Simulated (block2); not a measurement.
**C2H2 (acetylene): DMRG/ANO-RCC-MB**

What is the vertical ionisation energy of C2H2 (acetylene) at DMRG/ANO-RCC-MB? 

The results are computed with block2 0.5.4.

3 further runs of the same task are left out: 3 set aside as unsound or not needed.

**The experiment to reproduce.**

From NIST CCCBDB, for the gas: vertical ionisation energy 11.49 eV.

The results are compared with them further down.

### Step 1. The structure to begin with

The species is C2H2 (4 atoms), meant as a singlet with charge 0. SMILES: `C#C`. The coordinates come from a PBE0-D4/def2-TZVP relaxation.

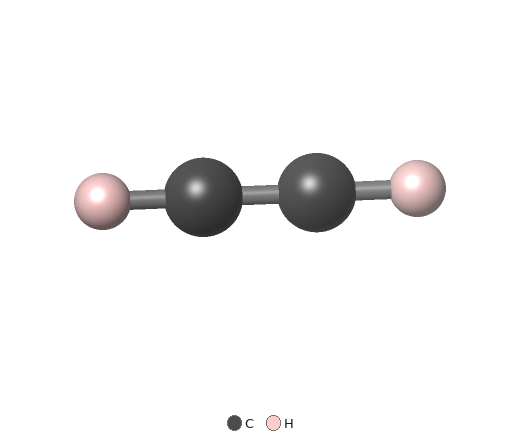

The structure, seen from a chosen angle (carbon dark grey, hydrogen pink).

### Step 2. A single-point energy at DMRG/ANO-RCC-MB

integrals.py

```python
from pyscf import ao2mo, cc, dft, gto, mcscf, mp, scf
from pyscf.tools import fcidump

geom = """
C      0.29385241    -1.02442053     0.37870112
C     -0.29385241     1.02442053    -0.37870112
H      0.81673963    -2.84687241     1.05238848
H     -0.81673963     2.84687241    -1.05238848
"""
mol = gto.M(
    atom=geom,
    basis="ano-rcc-mb",
    unit="bohr",
    verbose=3,
)
print("basis functions                = %d" % (mol.nao))
mf = scf.RHF(mol)
mf.conv_tol = 1e-10
mf.max_cycle = 200
mf.kernel()
if not mf.converged:
    mf = mf.newton().run(mf.mo_coeff, mf.mo_occ)
print("E(SCF)                         = %.10f" % (mf.e_tot))
# single-reference ladder for comparison
ref = mf
pt = mp.MP2(ref, frozen=2).run()
mycc = cc.CCSD(ref, frozen=2)
mycc.max_cycle = 150
mycc.kernel()
print(f"E(MP2)                         = {pt.e_tot:.10f}")
if mycc.converged:
    print("E(CCSD)                        = %.10f" % (mycc.e_tot))
    print(f"E(CCSD(T))                     = {mycc.e_tot + mycc.ccsd_t():.10f}")
    print("T1 diagnostic                  = %.4f" % (mycc.get_t1_diagnostic()))
# a few density functionals on the same geometry and basis
ks = dft.RKS(mol, xc="lda,vwn5").set(conv_tol=1e-9, verbose=3).run()
if ks.converged:
    print(f"E(SVWN5)                       = {ks.e_tot:.8f}")
ks = dft.RKS(mol, xc="tpss").set(conv_tol=1e-9, verbose=3).run()
if ks.converged:
    print(f"E(TPSS)                        = {ks.e_tot:.8f}")
ks = dft.RKS(mol, xc="r2scan").set(conv_tol=1e-9, verbose=3).run()
if ks.converged:
    print("E(r2SCAN)                      = %.8f" % (ks.e_tot))
# natural orbitals of MP2 give a compact matrix product state
occ_no, mo = mcscf.addons.make_natural_orbitals(mp.MP2(mf, frozen=2).run())
mf.mo_coeff = mo
# FCIDUMP for the DMRG program
cas = mcscf.CASCI(mf, 10, 10)
h1, ecore = cas.get_h1eff()
fcidump.from_integrals("FCIDUMP", h1, cas.get_h2eff(), 10, 10, nuc=ecore, ms=0)
# FCI check
ci = mcscf.CASCI(mf, 10, (5, 5))
ci.fix_spin_(ss=0)
ci.fcisolver.conv_tol = 1e-10
ci.fcisolver.max_cycle = 200
ci.kernel()
print("E(FCI)                         = %.10f" % (ci.e_tot))
```

block.conf

```
sym c1
orbitals FCIDUMP
nelec 10
spin 0
irrep 1
schedule
0 12 1E-07 1E-03
2 25 1E-07 1E-04
5 50 1E-07 1E-04
8 100 1E-07 1E-05
12 100 1E-08 0.0
end
maxiter 18
sweep_tol 1E-07
gaopt default
mem 1g
num_thrds 1
prefix ./tmp
outputlevel 1
```

The run is started by

```console
$ python integrals.py && block2main block.conf
```

Log:

```text
$ python integrals.py
basis functions                = 12
converged SCF energy = -76.7245108999932
E(SCF)                         = -76.7245109000
E(RMP2) = -76.8542676223279  E_corr = -0.129756722334659
E(SCS-RMP2) = -76.8563192422477  E_corr = -0.131808342254422
E(CCSD) = -76.87139892018045  E_corr = -0.1468880201872027
E(MP2)                         = -76.8542676223
E(CCSD)                        = -76.8713989202
CCSD(T) correction = -0.000589562970035682
E(CCSD(T))                     = -76.8719884832
T1 diagnostic                  = 0.0012
converged SCF energy = -76.5024211420873
E(SVWN5)                       = -76.50242114
converged SCF energy = -77.2522043975951
E(TPSS)                        = -77.25220440
converged SCF energy = -77.1864246630648
E(r2SCAN)                      = -77.18642466
E(RMP2) = -76.8542676223279  E_corr = -0.129756722334659
E(SCS-RMP2) = -76.8563192422477  E_corr = -0.131808342254422
CASCI E = -76.8734307046570  E(CI) = -25.2361779126627  S^2 = 0.0000000
E(FCI)                         = -76.8734307047

$ block2main block.conf

[... 31 lines left out ...]
integral sym error =            0
[... 27 lines left out ...]
Sweep =    4 | Direction =  forward | Bond dimension =   25 | Noise =  1.00e-04 | Dav threshold =  1.00e-07
Time elapsed =      0.466 | E =     -76.8729971461 | DE = -1.92e-04 | DW = 5.41270e-05

Sweep =    5 | Direction = backward | Bond dimension =   50 | Noise =  1.00e-04 | Dav threshold =  1.00e-07
Time elapsed =      0.592 | E =     -76.8733114903 | DE = -3.14e-04 | DW = 1.67552e-06

Sweep =    6 | Direction =  forward | Bond dimension =   50 | Noise =  1.00e-04 | Dav threshold =  1.00e-07
Time elapsed =      0.752 | E =     -76.8734041027 | DE = -9.26e-05 | DW = 6.42440e-06

Sweep =    7 | Direction = backward | Bond dimension =   50 | Noise =  1.00e-04 | Dav threshold =  1.00e-07
Time elapsed =      0.904 | E =     -76.8734258748 | DE = -2.18e-05 | DW = 4.83305e-06

Sweep =    8 | Direction =  forward | Bond dimension =  100 | Noise =  1.00e-05 | Dav threshold =  1.00e-07
Time elapsed =      1.144 | E =     -76.8734305558 | DE = -4.68e-06 | DW = 1.13832e-07

Sweep =    9 | Direction = backward | Bond dimension =  100 | Noise =  1.00e-05 | Dav threshold =  1.00e-07
Time elapsed =      1.433 | E =     -76.8734305537 | DE = 2.08e-09 | DW = 2.73240e-08

Sweep =   10 | Direction =  forward | Bond dimension =  100 | Noise =  1.00e-05 | Dav threshold =  1.00e-07
Time elapsed =      1.672 | E =     -76.8734306831 | DE = -1.29e-07 | DW = 1.13034e-07

Sweep =   11 | Direction = backward | Bond dimension =  100 | Noise =  1.00e-05 | Dav threshold =  1.00e-07
Time elapsed =      1.916 | E =     -76.8734306804 | DE = 2.70e-09 | DW = 2.86282e-08

Sweep =   12 | Direction =  forward | Bond dimension =  100 | Noise =  0.00e+00 | Dav threshold =  1.00e-08
Time elapsed =      2.106 | E =     -76.8734307045 | DE = -2.42e-08 | DW = 2.31880e-08

Final canonical form =  LLLLLLLLLC 8
DMRG Energy =  -76.873430704527223
```

Wall time 8.4 s (1 thread of Arm Neoverse V1, shared host); peak memory 0.18 GiB.

### Step 3. The doublet cation: the energy at DMRG/ANO-RCC-MB

integrals.py

```python
import numpy as np
from pyscf import ao2mo, cc, dft, gto, lo, mcscf, mp, scf
from pyscf.tools import fcidump

mol = gto.M(atom=[
    ("C", (0.155500, -0.542100, 0.200400)),
    ("C", (-0.155500, 0.542100, -0.200400)),
    ("H", (0.432200, -1.506500, 0.556900)),
    ("H", (-0.432200, 1.506500, -0.556900)),
], basis="ano-rcc-mb", charge=1, spin=1, verbose=3, max_memory=2000)
print("nao                     : %d" % (mol.nao))
mf = scf.ROHF(mol)
mf.conv_tol = 1e-10
mf.max_cycle = 200
mf.kernel()
if not mf.converged:
    mf = mf.newton().run(mf.mo_coeff, mf.mo_occ)
print("SCF energy              : %.10f" % (mf.e_tot))
# single-reference ladder for comparison
ref = scf.UHF(mol).run(mf.make_rdm1(), conv_tol=1e-10)
pt = mp.MP2(ref, frozen=2).run()
mycc = cc.CCSD(ref, frozen=2)
mycc.max_cycle = 150
mycc.kernel()
print("MP2 total energy        : %.10f" % (pt.e_tot))
if mycc.converged:
    print(f"CCSD total energy       : {mycc.e_tot:.10f}")
    print("E(CCSD(T))              : %.10f" % (mycc.e_tot + mycc.ccsd_t()))
# a few density functionals on the same geometry and basis
ks = dft.UKS(mol, xc="lda,vwn5").set(conv_tol=1e-9, verbose=3).run(mf.make_rdm1())
if ks.converged:
    print(f"E(SVWN5)                : {ks.e_tot:.8f}")
ks = dft.UKS(mol, xc="tpss").set(conv_tol=1e-9, verbose=3).run(mf.make_rdm1())
if ks.converged:
    print(f"E(TPSS)                 : {ks.e_tot:.8f}")
ks = dft.UKS(mol, xc="r2scan").set(conv_tol=1e-9, verbose=3).run(mf.make_rdm1())
if ks.converged:
    print("E(r2SCAN)               : %.8f" % (ks.e_tot))
# localise doubly occupied and virtual orbitals apart
mo = mf.mo_coeff.copy()
for a, b in ((2, 6), (7, 12)):
    if b - a > 1:
        mo[:, a:b] = lo.PM(mol, mo[:, a:b]).kernel()
mf.mo_coeff = mo
# write the integrals of the correlated orbitals
cas = mcscf.CASCI(mf, 10, 9)
h1, ecore = cas.get_h1eff()
fcidump.from_integrals("FCIDUMP", h1, cas.get_h2eff(), 10, 9, nuc=ecore, ms=1)
# exact diagonalisation in the same space
ci = mcscf.CASCI(mf, 10, (5, 4))
ci.fix_spin_(ss=0.75)
ci.fcisolver.conv_tol = 1e-10
ci.fcisolver.max_cycle = 200
ci.kernel()
print(f"FCI energy              : {ci.e_tot:.10f}")
```

block.conf

```
sym c1
orbitals FCIDUMP
nelec 9
spin 1
irrep 1
occ 2 2 2 2 1 0 0 0 0 0
cbias 0.3
schedule
0 25 1E-08 1E-03
3 50 1E-08 1E-04
7 75 1E-08 1E-04
10 100 1E-08 1E-05
13 100 1E-09 0.0
end
maxiter 19
sweep_tol 1E-06
fiedler
mem 1g
num_thrds 1
prefix ./tmp
outputlevel 1
onepdm
```

The run is started by

```console
$ python integrals.py && block2main block.conf
```

Log:

```text
$ python integrals.py
nao                     : 12
converged SCF energy = -76.2763359432591
SCF energy              : -76.2763359433
converged SCF energy = -76.2770311855448  <S^2> = 0.75228926  2S+1 = 2.002288
E(UMP2) = -76.367889316739  E_corr = -0.0908581311941991
E(SCS-UMP2) = -76.3702090073834  E_corr = -0.0931778218385075
E(UCCSD) = -76.38951444083791  E_corr = -0.1124832552930666
MP2 total energy        : -76.3678893167
CCSD total energy       : -76.3895144408
UCCSD(T) correction = -0.000746164615254817
E(CCSD(T))              : -76.3902606055

WARN: HOMO -0.712912983278264 >= LUMO -0.712086848851168

WARN: HOMO -0.701881232691146 >= LUMO -0.701213813767535

WARN: HOMO -0.705402175667001 >= LUMO -0.704669034334575

WARN: HOMO -0.705374549836477 >= LUMO -0.704636057145049

WARN: HOMO -0.705369883682536 >= LUMO -0.704631017094896

WARN: HOMO -0.7053699044868 >= LUMO -0.704631038699661

converged SCF energy = -75.9850971376176  <S^2> = 0.75060495  2S+1 = 2.0006049
[... 1 line left out ...]
converged SCF energy = -76.7457943661283  <S^2> = 0.75132073  2S+1 = 2.0013203
[... 1 line left out ...]
converged SCF energy = -76.6809062791135  <S^2> = 0.75195148  2S+1 = 2.0019505
[... 2 lines left out ...]
FCI energy              : -76.3909971304
[... 37 lines left out ...]
integral sym error =            0
[... 51 lines left out ...]
Sweep =   12 | Direction =  forward | Bond dimension =  100 | Noise =  1.00e-05 | Dav threshold =  1.00e-08
Time elapsed =      6.587 | E =     -76.3909953353 | DE = -1.76e-07 | DW = 1.61827e-05

Sweep =   13 | Direction = backward | Bond dimension =  100 | Noise =  0.00e+00 | Dav threshold =  1.00e-09
Time elapsed =      7.486 | E =     -76.3909953384 | DE = -3.06e-09 | DW = 1.99865e-05

Final canonical form =  CRRRRRRRRR 0
DMRG Energy =  -76.390995338350507
npdm string = ['(C+D)0']

Build NPDM MPO | Nsites =    10 | Nmaxops =  2 | SymbolFree = T | Cutoff = 0.00e+00
 Site =     0 /    10 .. L =        4 R =        1 M =            0 Tmid = 0.000 T = 0.000
 Site =     1 /    10 .. L =        4 R =       19 M =           19 Tmid = 0.000 T = 0.000
 Site =     2 /    10 .. L =        4 R =       17 M =           17 Tmid = 0.000 T = 0.000
 Site =     3 /    10 .. L =        4 R =       15 M =           15 Tmid = 0.000 T = 0.000
 Site =     4 /    10 .. L =        4 R =       13 M =           13 Tmid = 0.000 T = 0.000
 Site =     5 /    10 .. L =        4 R =       11 M =           11 Tmid = 0.000 T = 0.000
 Site =     6 /    10 .. L =        4 R =        9 M =            9 Tmid = 0.000 T = 0.000
 Site =     7 /    10 .. L =        4 R =        7 M =            7 Tmid = 0.000 T = 0.000
 Site =     8 /    10 .. L =        4 R =        5 M =            5 Tmid = 0.000 T = 0.000
 Site =     9 /    10 .. L =        1 R =        4 M =            4 Tmid = 0.000 T = 0.000
Ttotal =      0.000

Expectation | Direction =  forward | BRA bond dimension =  100 | KET bond dimension =  100
Time elapsed =      0.046
NPDM Sorting | Nsites =    10 | Nmaxops =  2 | DotSite = 2 | SymbolFree = T | Compressed = T | LowMem = F | Mem = 800 B
Ttotal =      0.000

DMRG OCC =   1.956 1.978 1.978 1.956 0.981 0.044 0.031 0.017 0.017 0.042
```

It took 14 s on 1 thread of Arm Neoverse V1, shared host; peak memory 0.19 GiB.

### Step 4. Results

At DMRG/ANO-RCC-MB, 2 core orbitals frozen:

```
                                              quantity         value
                  run 1, DMRG/ANO-RCC-MB: total energy  -76.87343 Eh
run 1, DMRG/ANO-RCC-MB: T1 diagnostic of the CCSD step         0.001
                          doublet cation: total energy  -76.39100 Eh
    vertical ionisation energy (to the doublet cation)     13.128 eV
```

In words: The vertical ionisation energy comes to 13.13 eV (1267 kJ/mol). The measured vertical value is 11.49 eV (NIST CCCBDB): this level is 1.64 eV (14 %) too high. In a minimal basis such a difference can be off by several eV, whatever the method. The basis (run 1, DMRG/ANO-RCC-MB) was made for a relativistic Hamiltonian, but the run is non-relativistic. The basis (doublet cation) was made for a relativistic Hamiltonian, but the run is non-relativistic.
